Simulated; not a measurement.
Single-point calculation, with input and output: Ti₂₆CuO₂₇ (charge −1) (part 1 of 4)

- system: Ti₂₆CuO₂₇ (defect cell, 54 atoms in the cell, total charge −1)
- method: DFT PBE, scalar-relativistic, plane waves, PAW, spin-polarised

The structure derives from an entry of the Crystallography Open Database.

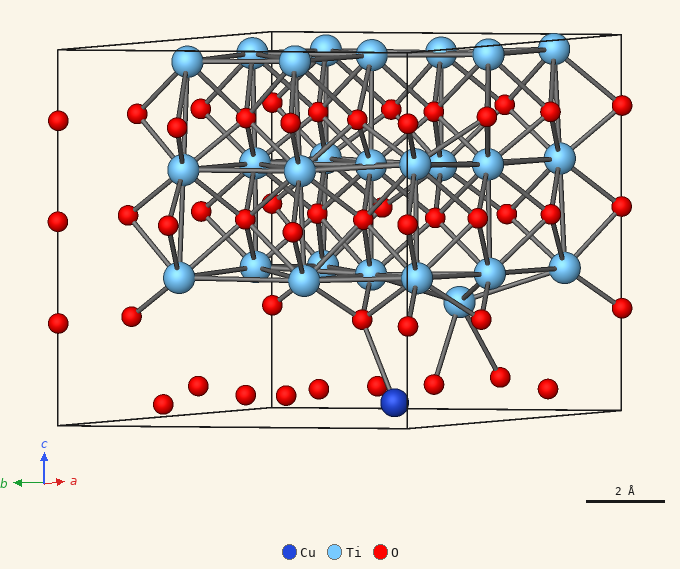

Figure 1. The input geometry (ball-and-stick view of the cell of the calculation, seen at an oblique angle). An atom can appear more than once, as a periodic image.

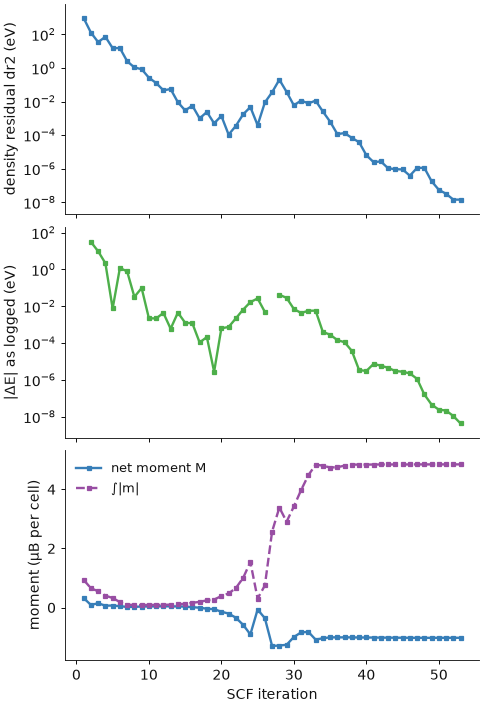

Figure 2. Convergence of the self-consistent field: density residual dr2, size of the energy change and magnetic moment against the SCF iteration. The residual falls unevenly and jumps up by a factor of two or more 10 times on the way down. The net moment goes from 0.3 to −1.0 μB per cell.

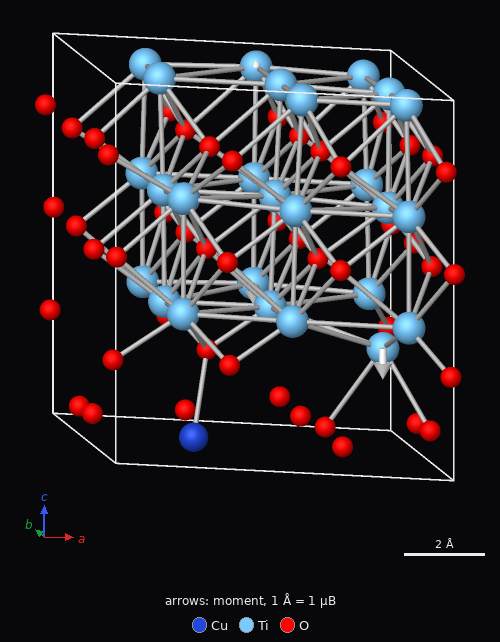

Figure 3. Magnetic moments of the sites as white arrows (ball-and-stick view of the cell of the calculation, seen slightly off an axis); small moments hardly show. The run is collinear, so the axis drawn is arbitrary. Site moments: Ti23 (−0.80 μB); Ti17 (−0.55 μB); Ti16 (0.16 μB); Ti8 (0.15 μB); Ti14, Ti26 (0.13 μB); Ti11 (−0.07 μB); Ti20 (−0.06 μB), among others. They are counted near the atoms and needn't add up to the moment of the cell. Atoms are counted from 1 in the order of the input.

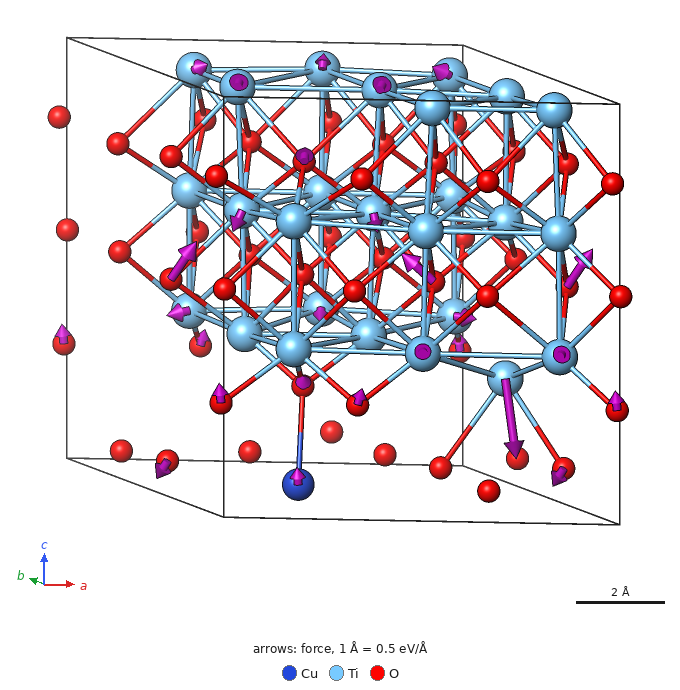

Figure 4. Forces on the atoms as pink arrows (ball-and-stick view of the cell of the calculation, seen slightly off an axis); the smallest are left out. The largest act on Ti23 (0.93 eV/Å); O32 (0.55 eV/Å); O50 (0.51 eV/Å); Ti13 (0.30 eV/Å), among others. Atoms are counted from 1 in the order of the input and aren't labelled in the picture. 

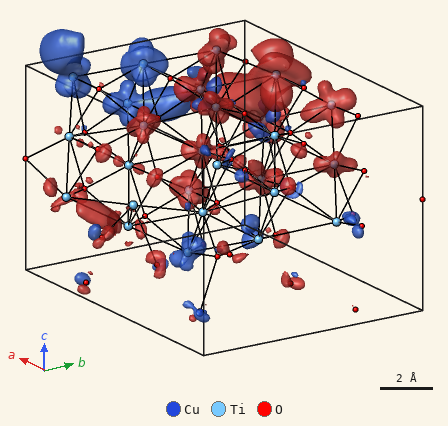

Figure 5. Isosurfaces of the spin density (up minus down) at +0.008 (red) and −0.008 e/Å³ (blue), seen at an oblique angle. Sticks mark near contacts. The outline is the calculation cell. The cell of the calculation (54 atoms) carries 1.0 μB net. In a PAW calculation such maps are meaningful between the atoms, not at the nuclei.

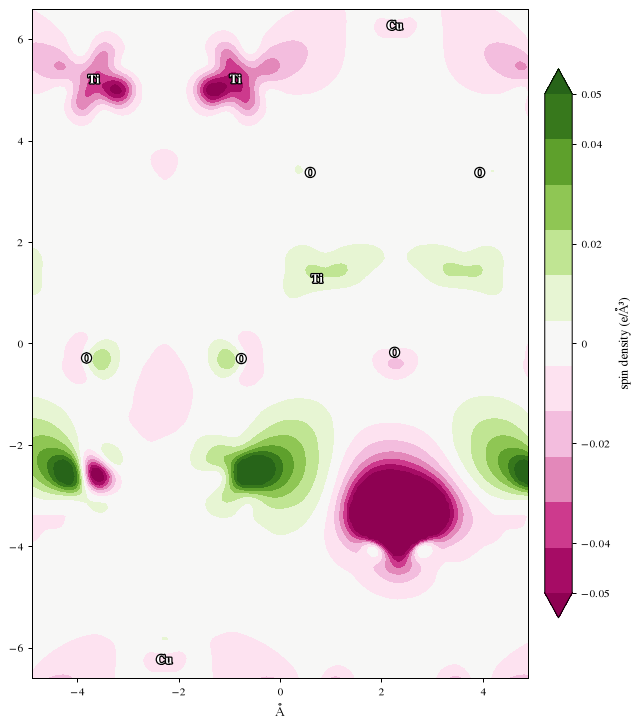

Figure 6. Spin density on the (011̄) plane of the calculation cell. The cell of the calculation (54 atoms) carries 1.0 μB net.

These pictures come from the run below.

Input:
```yaml
crystal:
  lattice:
    - [9.093, 0.0, 0.0]
    - [-4.5465, 7.874769, 0.0]
    - [0.0, 0.0, 9.7131]
  atoms:
    - { symbol: Cu, position: [0.2674464373, 0.2000397571, 0.0544023547], spin: 0.5 }
    - { symbol: Ti, position: [0.2192935417, 0.1066602668, 0.3888512134] }
    - { symbol: Ti, position: [0.222213806, 0.1133589917, 0.691731046] }
    - { symbol: Ti, position: [0.2142694774, 0.4526551766, -0.03671496] }
    - { symbol: Ti, position: [0.2244423055, 0.4323049275, 0.3791580741] }
    - { symbol: Ti, position: [0.2228799648, 0.4437565749, 0.670866849] }
    - { symbol: Ti, position: [0.2302107317, 0.7698090202, -0.040838609] }
    - { symbol: Ti, position: [0.2271987235, 0.7915240803, 0.3841338174] }
    - { symbol: Ti, position: [0.221398681, 0.7760112814, 0.6716692542] }
    - { symbol: Ti, position: [0.5743765673, 0.1195942185, -0.0334942013] }
    - { symbol: Ti, position: [0.5407384414, 0.0951830677, 0.3854659375] }
    - { symbol: Ti, position: [0.5532524986, 0.1080848172, 0.6755324391] }
    - { symbol: Ti, position: [0.5730233779, 0.4525519908, -0.0375510148] }
    - { symbol: Ti, position: [0.537663723, 0.4330016273, 0.3805370064] }
    - { symbol: Ti, position: [0.5536071942, 0.4428758382, 0.6706506501] }
    - { symbol: Ti, position: [0.5613135638, 0.7865621962, -0.0345484858] }
    - { symbol: Ti, position: [0.5508485945, 0.7706348618, 0.3976199026] }
    - { symbol: Ti, position: [0.5538679751, 0.7746400715, 0.6732075472] }
    - { symbol: Ti, position: [0.8820885259, 0.1203819153, -0.033523274] }
    - { symbol: Ti, position: [0.8845615335, 0.0915536984, 0.3840668504] }
    - { symbol: Ti, position: [0.8875511654, 0.1074706057, 0.6750535009] }
    - { symbol: Ti, position: [0.8927102373, 0.4497183847, -0.0463593206] }
    - { symbol: Ti, position: [0.8605887499, 0.3777233231, 0.2922652864] }
    - { symbol: Ti, position: [0.8885106606, 0.4473660522, 0.6543984189] }
    - { symbol: Ti, position: [0.875541079, 0.7690296654, -0.042162425] }
    - { symbol: Ti, position: [0.896306023, 0.7896446182, 0.3831804955] }
    - { symbol: Ti, position: [0.8869573367, 0.7763515762, 0.6710888789] }
    - { symbol: O, position: [-0.0099000655, -0.0078681904, 0.2726602897], spin: 0.5 }
    - { symbol: O, position: [0.0023678851, 0.0007666223, 0.5425583054] }
    - { symbol: O, position: [-0.0254968651, -0.0175051167, 0.812755517], spin: 0.5 }
    - { symbol: O, position: [-0.0058019348, 0.3430570071, 0.0855832124] }
    - { symbol: O, position: [-0.0043864712, 0.3249661948, 0.5202893906] }
    - { symbol: O, position: [-0.0005504028, 0.3335925276, 0.8106701117] }
    - { symbol: O, position: [0.0243872981, 0.7129030562, 0.0577841986] }
    - { symbol: O, position: [0.011654875, 0.6908965933, 0.5342974025] }
    - { symbol: O, position: [-0.007907812, 0.6535046727, 0.7959758127] }
    - { symbol: O, position: [0.3355511831, -0.0059063818, 0.2740465896], spin: 0.5 }
    - { symbol: O, position: [0.3304952646, 0.0009760726, 0.5437135741] }
    - { symbol: O, position: [0.3415835596, -0.0184577747, 0.8132218395], spin: 0.5 }
    - { symbol: O, position: [0.3314953245, 0.3321455425, 0.2715156278], spin: 0.5 }
    - { symbol: O, position: [0.329070609, 0.3275007197, 0.5373834748] }
    - { symbol: O, position: [0.3431026331, 0.3528883749, 0.8023115519], spin: 0.5 }
    - { symbol: O, position: [0.3291713899, 0.6636802568, 0.0682195562] }
    - { symbol: O, position: [0.331197748, 0.6662519798, 0.5356073574] }
    - { symbol: O, position: [0.3296611164, 0.6631285475, 0.8053516315] }
    - { symbol: O, position: [0.6729060889, 0.0097273661, 0.0729575556] }
    - { symbol: O, position: [0.6645128325, -0.0036313126, 0.537949415] }
    - { symbol: O, position: [0.6660461655, -0.0015634604, 0.8107636683] }
    - { symbol: O, position: [0.6831980512, 0.342061666, 0.0817606929] }
    - { symbol: O, position: [0.6580398248, 0.3232076663, 0.5264028935] }
    - { symbol: O, position: [0.6685618648, 0.3336719464, 0.8082328444] }
    - { symbol: O, position: [0.6699630844, 0.6630160407, 0.0674855878] }
    - { symbol: O, position: [0.6663620243, 0.6652858396, 0.5347210688] }
    - { symbol: O, position: [0.6668921127, 0.663301108, 0.8050002336] }
magnetization:
  spin_polarized: true
total_charge: -1
basis:
  ecutwfc: 420
  fft_grid_basis: typed
kpoints:
  mp_grid: { grid: [3, 3, 1] }
hamiltonian:
  xc: pbe
  pseudopotentials: { kind: paw }
scf:
  occupations: { method: gaussian, width: 0.05 }
output:
  forces: true
  stress: false
  eigenvalues: true
  bader: true
  write_density: true
  volumetric_format: npy
  populations: true
```

Launched with:
```bash
dft run input.yaml --threads 8 --pin off --max-ram 16384MiB --backend cpu --events-out ev --progress --plain --runs-dir out
```

Output:
```
Engine: dft, aarch64-unknown-linux-gnu
Pseudopotentials: kind: paw
Pseudopotential: Cu, paw, valence charge 19, recommended cutoff 420 eV (normal), Cu.paw
Pseudopotential: Ti, paw, valence charge 12, recommended cutoff 420 eV (normal), Ti.paw
Pseudopotential: O, paw, valence charge 6, recommended cutoff 420 eV (normal), O.paw
Functional definition: PBE
  parameter kappa = 0.804
  parameter beta = 0.06672455060314922
  exchange = pbe_x(kappa = kappa, mu = beta*pi^2/3)
  correlation = pbe_c(beta = beta)
Crystal: 54 atoms, lattice volume = 695.509 Å³
Basis set: ecut = 420 eV, 13581 PW (Γ), exchange–correlation on 128×128×144 points (8 copies of the dense FFT grid, shifted against one another)
Bands: 303, of which v1, the nominal top of the filled ones, is band 247 counted from 1 (246 counted from 0)
Symmetry: 1 space group operations
Space group: P1 (ITA 1), of the structure as read, at distance tolerance 8.9e-5 Å
Magnetic group: BNS 1.1 (UNI 1), of the structure as read, at distance tolerance 8.9e-5 Å
k-points: 5 of 9 (time reversal used)
Non-local potential: Cu, projectors of the file, l = 0: 3, l = 1: 2, l = 2: 3, l = 3: 1
Non-local potential: Ti, projectors of the file, l = 0: 3, l = 1: 2, l = 2: 3, l = 3: 1
Non-local potential: O, projectors of the file, l = 0: 2, l = 1: 2, l = 2: 1
PAW form: soft (Blöchl's): semilocal exchange-correlation on the pseudo side does not see the compensation charge
PAW one-centre angular grid: Cu, 590 points (default); XC on 64 Gauss nodes
PAW one-centre angular grid: Ti, 590 points (default); XC on 64 Gauss nodes
PAW one-centre angular grid: O, 110 points (default); XC on 64 Gauss nodes
Initial density: superposition of atomic densities (chi_scale 0.1, normalization cell, long waves kept (reshape's long-wave potential 0.54 eV rms))
Starting moments: Σ|m| = 3.5 μB on 7 of 54 sites
Initial wavefunctions: pseudopotential atomic-orbital guess
Functional: x = pbe(κ = 0.804, μ = 0.2195149727645171), c = pbe(β = 0.06672455060314922)
```

Run time: the run behind this (54 atoms in its input) took 9 min (wall time) on 8 threads of Arm Neoverse V1, with a peak memory of 7.6 GiB. The host was shared with other jobs. The program was a development build.
